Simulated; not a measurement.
# GaAs: infrared and Raman lines

GaAs in the cubic space group F4̄3m, a = 5.528 Å. The modes were computed with LDA by linear response (a plane-wave cutoff of 1088 eV and 12 × 12 × 12 k-points). Each line is drawn with a width of 12 cm⁻¹, chosen for the plot; the lines are those of transverse modes, and the longitudinal ones of polar modes lie higher.

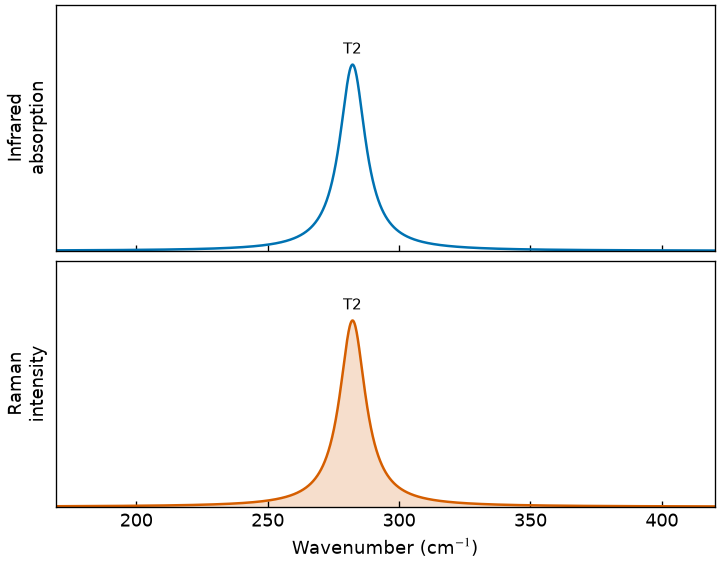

With two atoms in the primitive cell there are 3 optical modes. The two transverse ones lie at 282.3 cm⁻¹; the longitudinal one is lifted by its electric field. The crystal lacks a centre of inversion, which lets a mode appear in both spectra: 282 cm⁻¹. The vibrations raise the dielectric constant from 13.01 (electrons alone) to 14.59. By the Lyddane–Sachs–Teller relation the longitudinal partner of the single infrared mode then lies at 299 cm⁻¹.

Run time: 7.9 min on 8 threads of Arm Neoverse N1, shared host (DFPT phonons and Raman tensors, LDA, GaAs, 2 atoms, k-mesh 12×12×12, cutoff 1088.5 eV).
